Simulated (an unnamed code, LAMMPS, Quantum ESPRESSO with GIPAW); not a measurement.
# NMR parameters of a model of silicate glass, Si11Ca4O26, part 3 of 3

LAMMPS, the unnamed code and Quantum ESPRESSO with GIPAW; PBE.

So far. Step 3 (Electric field gradients): The largest coupling is 7.9 MHz, on Ca12 (Ca[6]).

### 5. GIPAW: job nmr

Level of this step: DFT, PBE, plane-wave PAW (pslibrary 1.0.0 recipes), scalar-relativistic, GIPAW shieldings (Quantum ESPRESSO with GIPAW).

Linear response to a magnetic field of long wavelength gives the induced current, and from it the shielding tensor of every atom at once.

nmr.in

```
&inputgipaw
  job = 'nmr'
  prefix = 'x'
  tmp_dir = './tmp/'
  restart_mode = 'from_scratch'
  verbosity = 'low'
  q_gipaw = 0.01
  spline_ps = .true.
  conv_threshold = 1.0d-12
  use_nmr_macroscopic_shape = .false.
  pawproj(1) = .true.
  pawproj(2) = .true.
  pawproj(3) = .true.
/
```

Launch:

```console
$ mpirun -np 4 gipaw.x -in nmr.in > nmr.out
```

What it wrote:

```text
[banner, memory and clock lines left out]
[a note of our patched build left out]

     Parallelizing q-star over 1 images

     IMPORTANT: XC functional enforced from input :
     Exchange-correlation= PBE
                           (   1   4   3   4   0   0   0)
     Any further DFT definition will be discarded
     Please, verify this is what you really want

     Check: negative core charge=   -0.000003
[...]
projs nearly linearly dependent: l=0  n1,n2= 1, 2  s=  0.99170024
[...]
alpha_pv=     77.4138 eV

     spline_ps is .false., expect some extrapolation errors

     q-space interpolation up to    60.00 Rydberg

     GIPAW job: nmr
     NMR macroscopic correction: no
[...]
Computing the magnetic susceptibility     isolve=0    ethr=  0.1000E-11
     Starting from scratch
     k-point #    1 of     1      pool #  1

     End of magnetic susceptibility calculation

     f-sum rule (1st term):
          -230.1058          0.1317          0.2344
             0.1302       -230.0692          0.1645
             0.2298          0.1611       -230.0380

     f-sum rule (2nd term):
            -5.5580         -0.0027         -0.0383
            -0.0027         -5.5699          0.0044
            -0.0388          0.0038         -5.5953

     f-sum rule (should be  -235.5977):
          -235.6638          0.1290          0.1962
             0.1276       -235.6391          0.1689
             0.1910          0.1649       -235.6333

[... susceptibilities left out ...]
     Contributions to the NMR chemical shifts: -------------------------------

     Macroscopic shape contribution in ppm:                    0.00
             0.0000          0.0000          0.0000
             0.0000          0.0000          0.0000
             0.0000          0.0000          0.0000

     Core contribution in ppm:

     Atom  1  Si  pos: (  0.215539  0.582597  0.798547)  core sigma:         837.79
     Atom  2  Si  pos: (  0.962722  0.364129  0.876474)  core sigma:         837.79
     Atom  3  Si  pos: (  0.676227  0.607385 -0.007622)  core sigma:         837.79
     Atom  4  Si  pos: (  0.144289  0.715182  0.444966)  core sigma:         837.79
     Atom  5  Si  pos: (  0.609780  0.131357  0.344440)  core sigma:         837.79
[...]
Atom 11  Si  pos: (  0.367017  0.910663  0.024416)  core sigma:         837.79
     Atom 12  Ca  pos: (  0.442771  0.221562  0.922924)  core sigma:        1265.05
     Atom 13  Ca  pos: (  0.239838  0.320721  0.524738)  core sigma:        1265.05
     Atom 14  Ca  pos: (  0.916693  0.079956  0.568570)  core sigma:        1265.05
     Atom 15  Ca  pos: (  0.752022  0.488308  0.556922)  core sigma:        1265.05
     Atom 16  O   pos: (  0.654154  0.670491  0.785731)  core sigma:         271.07
     Atom 17  O   pos: (  0.120545  0.622346  0.619752)  core sigma:         271.07
     Atom 18  O   pos: (  0.423376  0.085122  0.415211)  core sigma:         271.07
     Atom 19  O   pos: (  0.532077  0.947353  0.902433)  core sigma:         271.07
     Atom 20  O   pos: (  0.349361  0.446456  0.756285)  core sigma:         271.07
[...]
Atom 41  O   pos: (  0.207243  0.900915  0.472327)  core sigma:         271.07

     Bare contribution in ppm:

     Atom  1  Si  pos: (  0.215539  0.582597  0.798547)  bare sigma:         -26.84
[...]
Atom  2  Si  pos: (  0.962722  0.364129  0.876474)  bare sigma:         -26.94
[...]
Atom  3  Si  pos: (  0.676227  0.607385 -0.007622)  bare sigma:         -26.81
[...]
Atom  4  Si  pos: (  0.144289  0.715182  0.444966)  bare sigma:         -26.83
[...]
Atom  5  Si  pos: (  0.609780  0.131357  0.344440)  bare sigma:         -26.35
[...]
Atom 11  Si  pos: (  0.367017  0.910663  0.024416)  bare sigma:         -26.80
[...]
Atom 17  O   pos: (  0.120545  0.622346  0.619752)  Total sigma:         182.33
[...]
O      17    anisotropy:     64.40    eta:    0.2857
[...]
Atom 18  O   pos: (  0.423376  0.085122  0.415211)  Total sigma:         165.35
[...]
O      18    anisotropy:     63.58    eta:    0.1356
[...]
Atom 19  O   pos: (  0.532077  0.947353  0.902433)  Total sigma:         175.25
[...]
O      19    anisotropy:     66.94    eta:    0.5164
[...]
Atom 20  O   pos: (  0.349361  0.446456  0.756285)  Total sigma:         115.99
[...]
O      20    anisotropy:     35.93    eta:    0.9272
[...]
Atom 21  O   pos: (  0.253686  0.049623  0.087405)  Total sigma:         180.70
[...]
O      21    anisotropy:     67.01    eta:    0.4727
[...]
Atom 22  O   pos: (  0.977274  0.326885  0.683695)  Total sigma:         116.78
[...]
O      22    anisotropy:     50.52    eta:    0.5739
[...]
Atom 23  O   pos: (  0.587169  0.210235  0.170781)  Total sigma:         113.26
[...]
O      23    anisotropy:    159.19    eta:    0.3405
[...]
Atom 24  O   pos: (  0.697935  0.235997  0.487996)  Total sigma:          88.03
[...]
O      24    anisotropy:     99.32    eta:    0.7840
[...]
Atom 25  O   pos: (  0.742310  0.987714  0.322021)  Total sigma:         185.80
[...]
O      25    anisotropy:     66.30    eta:    0.3483
[...]
Atom 26  O   pos: (  0.263606  0.592510  0.335403)  Total sigma:         175.56
[...]
O      26    anisotropy:     61.95    eta:    0.2691
[...]
Atom 27  O   pos: (  0.002907  0.221397  0.024355)  Total sigma:         201.00
[...]
O      27    anisotropy:     95.26    eta:    0.1654
[...]
Atom 28  O   pos: (  0.289247  0.103474  0.697312)  Total sigma:         101.96
[...]
O      28    anisotropy:     45.81    eta:    0.8105
[...]
Atom 29  O   pos: (  0.073430  0.177170  0.342878)  Total sigma:         139.40
[...]
O      29    anisotropy:     78.21    eta:    0.6858
[...]
Atom 30  O   pos: (  0.500988  0.871742  0.596002)  Total sigma:         178.75
[...]
O      30    anisotropy:     50.71    eta:    0.5684
[...]
Atom 31  O   pos: (  0.995811  0.971514  0.129154)  Total sigma:         191.67
[...]
O      31    anisotropy:     72.73    eta:    0.2443
[...]
Atom 32  O   pos: (  0.776236  0.731814  0.107906)  Total sigma:         205.03
[...]
O      32    anisotropy:     67.56    eta:    0.1350
[...]
Atom 33  O   pos: (  0.800523  0.958519  0.712315)  Total sigma:         139.62
[...]
O      33    anisotropy:    171.41    eta:    0.2746
[...]
Atom 34  O   pos: (  0.582717  0.600651  0.393261)  Total sigma:         107.55
[...]
O      34    anisotropy:    176.68    eta:    0.1438
[...]
Atom 35  O   pos: (  0.768726  0.413848  0.911296)  Total sigma:         189.72
[...]
O      35    anisotropy:     72.10    eta:    0.6653
[...]
Atom 36  O   pos: (  0.417657  0.828918  0.197784)  Total sigma:         166.57
[...]
O      36    anisotropy:     56.45    eta:    0.7007
[...]
Atom 37  O   pos: (  0.269190  0.757002  0.879624)  Total sigma:         203.72
[...]
O      37    anisotropy:     72.84    eta:    0.2084
[...]
Atom 38  O   pos: (  0.504281  0.552914  0.082163)  Total sigma:         164.93
[...]
O      38    anisotropy:     52.37    eta:    0.4243
[...]
Atom 39  O   pos: (  0.960656  0.748767  0.365845)  Total sigma:         199.88
[...]
O      39    anisotropy:     66.61    eta:    0.1658
[...]
Atom 40  O   pos: (  0.074724  0.506414  0.921052)  Total sigma:         180.65
[...]
O      40    anisotropy:     52.04    eta:    0.2168
[...]
Atom 41  O   pos: (  0.207243  0.900915  0.472327)  Total sigma:         190.99
[...]
O      41    anisotropy:     60.94    eta:    0.2962
[...]
```

This build of gipaw.x prints that it isn't audited and that its numbers are no references by themselves.

The f-sum rule, a check on cutoff and mesh, is missed by at most 0.066 electrons on its diagonal, or 0.002 an atom. Its off-diagonal terms don't vanish on a single k-point.

### 6. NMR parameters atom by atom

To read the numbers as a spectroscopist would, each atom is sorted by its first and second neighbours.

To turn shieldings into shifts, lines fitted to measured solids are used. 29Si: δ = (307.6 − σ) / 1.246, zero at TMS, fitted to 11 measured sites in Al2Si2O5(OH)4, Al2SiO5, BaSiO3, Li2Si2O5, LiAlSi2O6, Mg3Si4O10(OH)2, Na2Si2O5, SiO2 and SrLi2SiO4 and others, with a scatter of 1.4 ppm (standard error over the points kept). Those crystals were relaxed in atoms and cell by the unnamed code on the PAW set used for this model (soft_1). The σ that goes into the line is σ_iso plus the shape term of a spherical sample, 7.9 ppm here. No line is used for 43Ca: fewer than four measured compounds were at hand. The silicon line rests on four-coordinate oxides alone. Of the shifts, some of 29Si (fitted from -108.5 to -68 ppm) lie beyond the fitted range, where the error can exceed the scatter.

The shieldings hold no macroscopic shape term. Neighbours count within bond cut-offs, each next neighbour once, also across a shared edge; Qn counts bridges to any network cation, and angles are those at anions between two network cations; modifiers count anions within a fixed reach (Li 2.6, Na and Ca 3.0, Sr 3.2, Ba 3.4, K 3.45 Å to O), and bonds to H stay out of an anion's mean; (×n) marks like atoms. Qn is a tetrahedron with n bridging anions; a number in brackets is a coordination number. C_Q is for 17O and 43Ca.

```tsv
atom	surroundings	further	mean bond (Å)	bridge angle (°)	σ_iso (ppm)	span (ppm)	δ_iso (ppm)	C_Q (MHz)	η_Q
Si1	Q3	next 3 Si	1.649	142	418.6	101.0	-95.4	-	-
Si2	Q3	next 3 Si	1.637	142	419.4	65.2	-96.1	-	-
Si3	Q4	next 4 Si	1.638	139	422.6	31.5	-98.7	-	-
Si4	Q4	next 4 Si	1.644	137	420.1	10.0	-96.7	-	-
Si5	Q2	next 2 Si	1.652	142	420.0	157.5	-96.6	-	-
Si6	Q4	next 4 Si	1.636	151	435.7	27.8	-109.2	-	-
Si7	Q3	next 3 Si	1.654	127	417.7	141.5	-94.8	-	-
Si8	Q3	next 3 Si	1.641	147	424.9	108.1	-100.5	-	-
Si9	Q3	next 3 Si	1.640	131	416.2	150.6	-93.6	-	-
Si10	Q3	next 3 Si	1.636	136	411.3	80.0	-89.6	-	-
Si11	Q4	next 4 Si	1.635	140	426.3	18.2	-101.6	-	-
Ca12	Ca[6]	-	2.487	-	1120	178	-	7.90	0.88
Ca13	Ca[7]	-	2.519	-	1097	102	-	4.29	0.82
Ca14	Ca[6]	-	2.440	-	1078	157	-	4.84	0.21
Ca15	Ca[5]	-	2.469	-	1108	141	-	-7.09	0.66
O16	bridging Si-O-Si	near 1 Ca	1.667	128	171.1	-	-	-4.98	0.74
O17	bridging Si-O-Si	near 1 Ca	1.666	143	182.3	-	-	-5.84	0.27
O18	bridging Si-O-Si	near 1 Ca	1.661	136	165.4	-	-	-5.34	0.59
O19	bridging Si-O-Si	near 1 Ca	1.655	131	175.3	-	-	-5.27	0.54
O20	non-bridging Si-O	near 2 Ca	1.606	-	116.0	-	-	-3.51	0.06
O21	bridging Si-O-Si	near 1 Ca	1.656	134	180.7	-	-	-5.59	0.68
O22	non-bridging Si-O	near 3 Ca	1.617	-	116.8	-	-	-3.29	0.15
O23	non-bridging Si-O	near 1 Ca	1.577	-	113.3	-	-	-3.31	0.29
O24	non-bridging Si-O	near 2 Ca	1.628	-	88.0	-	-	-3.05	0.18
O25	bridging Si-O-Si	near 1 Ca	1.675	149	185.8	-	-	-6.23	0.26
O26	bridging Si-O-Si	near 1 Ca	1.688	126	175.6	-	-	-5.72	0.62
O27	bridging Si-O-Si	-	1.624	167	201.0	-	-	-6.70	0.13
O28	non-bridging Si-O	near 2 Ca	1.602	-	102.0	-	-	-2.55	0.82
O29	non-bridging Si-O	near 2 Ca	1.601	-	139.4	-	-	-3.70	0.38
O30	bridging Si-O-Si	-	1.631	132	178.8	-	-	-5.43	0.42
O31	bridging Si-O-Si	-	1.639	141	191.7	-	-	-6.05	0.11
O32	bridging Si-O-Si	-	1.619	176	205.0	-	-	-7.05	0.10
O33	non-bridging Si-O	near 1 Ca	1.567	-	139.6	-	-	-3.01	0.37
O34	non-bridging Si-O	near 1 Ca	1.567	-	107.6	-	-	-3.42	0.54
O35	bridging Si-O-Si	near 1 Ca	1.650	134	189.7	-	-	-5.27	0.60
O36	bridging Si-O-Si	-	1.639	135	166.6	-	-	-5.95	0.17
O37	bridging Si-O-Si	-	1.636	159	203.7	-	-	-6.87	0.10
O38	bridging Si-O-Si	near 1 Ca	1.674	119	164.9	-	-	-5.85	0.72
O39	bridging Si-O-Si	-	1.660	138	199.9	-	-	-5.96	0.34
O40	bridging Si-O-Si	-	1.653	124	180.6	-	-	-5.25	0.33
O41	bridging Si-O-Si	near 1 Ca	1.652	141	191.0	-	-	-5.74	0.41
```

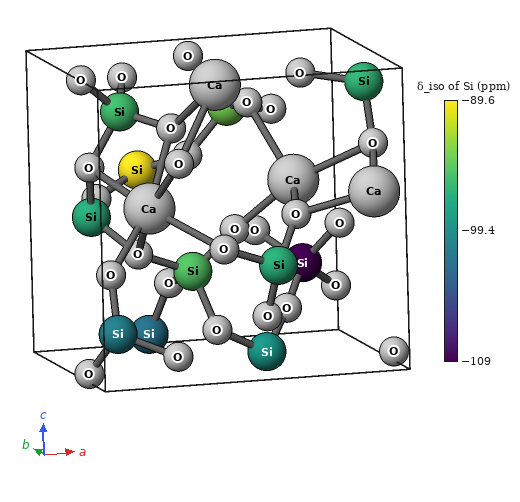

The Si atoms coloured by δ_iso. Bonds to atoms that aren't drawn are left out. Some periodic images of atoms are drawn too.

Gathered by surroundings (P_Q = |C_Q| (1 + η²/3)^½):

```tsv
nucleus	surroundings	atoms	scale	mean (ppm)	range (ppm)	mean P_Q (MHz)
29Si	Q3	6	δ_iso	-95.0	-100.5 to -89.6	-
29Si	Q2	1	δ_iso	-96.6	-	-
29Si	Q4	4	δ_iso	-101.5	-109.2 to -96.7	-
17O	non-bridging Si-O	8	σ_iso	115.3	88.0 to 139.6	3.31
17O	bridging Si-O-Si	18	σ_iso	183.8	164.9 to 205.0	6.02
43Ca	Ca[7]	1	σ_iso	1097	-	4.74
43Ca	Ca[6]	2	σ_iso	1099	1078 to 1120	6.87
43Ca	Ca[5]	1	σ_iso	1108	-	7.60
```

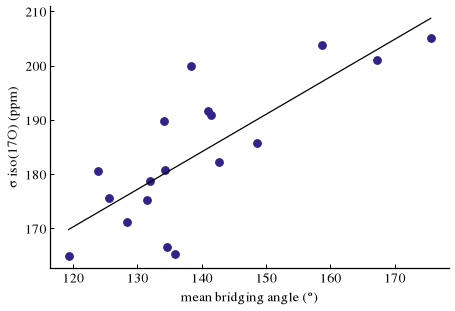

σ_iso of the bridging Si-O-Si sites against their mean bridging angle, with a straight-line fit.

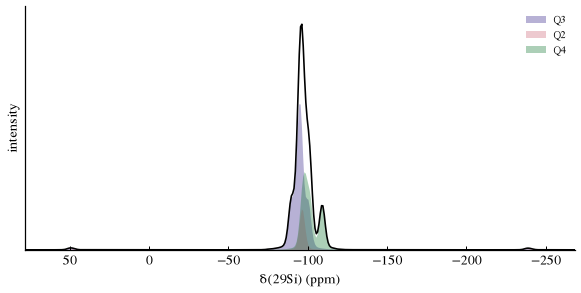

Simulated spectrum: 29Si MAS at 20 kHz, 16.4 T (138.8 MHz), lines broadened by 4 ppm; rigid lattice, with dipolar and J couplings left out. Well-separated maxima, weaker and overlapping ones left out (ppm: height): -96: 1.00, -109: 0.20. Spinning sidebands lie 144 ppm apart.

### 7. Beside measured glasses

The compositions differ from the model's, so these are comparisons of like units and no test of the model as a whole.

```tsv
nucleus	unit	quantity	model, mean	atoms	measured	in	source
29Si	Q3	δ_iso	-95.0 ppm	6	-90 ppm	CaO–SiO2−(P2O5) glasses	“Local structures of mesoporous bioactive glasses and their surface alterations in vitro: inferences from solid-state nuclear magnetic resonance” (2012; pmc:3270387), quoting earlier work
29Si	Q2	δ_iso	-96.6 ppm	1	-83 ppm	CaO–SiO2−(P2O5) glasses	“Local structures of mesoporous bioactive glasses and their surface alterations in vitro: inferences from solid-state nuclear magnetic resonance” (2012; pmc:3270387), quoting earlier work
29Si	Q4	δ_iso	-101.5 ppm	4	-102.9 ppm	70 SiO2–8 MgO–10 CaO–12 Na2O	“Vibrational disorder and densification-induced homogenization of local elasticity in silicate glasses” (2021; pmc:8712522)
```

### 8. Outcome

| Quantity | Value |
| --- | --- |
| non-bridging anions per network cation | 0.73 |
| 29Si in Q3 | 6 atoms, mean δ_iso -95.0 ppm |
| 29Si in Q2 | 1 atom, mean δ_iso -96.6 ppm |
| 29Si in Q4 | 4 atoms, mean δ_iso -101.5 ppm |
| 17O, non-bridging Si-O | 8 atoms, mean σ_iso 115.3 ppm, mean P_Q 3.31 MHz |
| 17O, bridging Si-O-Si | 18 atoms, mean σ_iso 183.8 ppm, mean P_Q 6.02 MHz |
| 43Ca, Ca with 7 neighbours | 1 atom, mean σ_iso 1097 ppm, mean P_Q 4.74 MHz |
| 43Ca, Ca with 6 neighbours | 2 atoms, mean σ_iso 1099 ppm, mean P_Q 6.87 MHz |
| 43Ca, Ca with 5 neighbours | 1 atom, mean σ_iso 1108 ppm, mean P_Q 7.60 MHz |

The 41 atoms fall into 8 classes of surroundings; 29Si covers δ_iso -109.2 to -89.6 ppm over Q3, Q2 and Q4. The mean 29Si shift doesn't fall clearly at every step from Q2 to Q4 here (+1.6 and -6.5 ppm per bridge), as the usual order would have it; the classes hold few atoms. Non-bridging oxygens have smaller couplings than bridging ones (mean P_Q 3.3 against 6.0 MHz), as their bonds to the modifiers are more ionic. Over the 18 sites of class bridging Si-O-Si, σ_iso rises with the mean bridging angle, by 0.69 ppm for each degree (correlation +0.78). The cell grew by 0.2 % in volume. Of the shifts compared, 29Si in Q2 lies farthest from the measured value, by 13.6 ppm, and 29Si in Q4 nearest, by 1.4 ppm. A cell this small, quenched at 20 K/ps, samples local units but gives no reliable shares of them. Strain and the lack of motion tend to raise the couplings of tetrahedral and modifier sites above measured ones. In tests on four oxide crystals this set-up gave field gradients 4 to 9 % above those of a second PAW code at oxygen, and 6 % below at Al in corundum. Semilocal functionals place the empty d states of Ca too low, which deshields neighbouring O and F too much. The response used a single k-point, (¼, ¼, ¼). In tests on three oxide cells of about 25 atoms that left errors of 1 to 3.5 ppm on Si and Al, under 1 ppm on B, Li and H and 5 to 12 ppm on O (r.m.s., against a shifted 2×2×2 mesh); other nuclei were not tested. Spans missed by up to 10 ppm on Si and Al and by tens of ppm on O, so none are given for anions.

[Banner, clock, file and message-heading lines were taken out of the pw.x and gipaw.x logs.]

[Logs are printed without paths, hosts, clocks, repeated set-up lines and the standing remarks that a program may print on its own settings, such as how far it seeks lower states.]

[Hosts, paths, dates, database ids (printed as entryN), source tags and the programs' standing remarks are cut or masked in the printed files.]

[Where a shifted k mesh is named, it is that of the shielding runs; field gradients and relaxations by the unnamed code can have run on the unshifted mesh.]

[This study's Quantum ESPRESSO runs used a patched development version (8.0dev).]
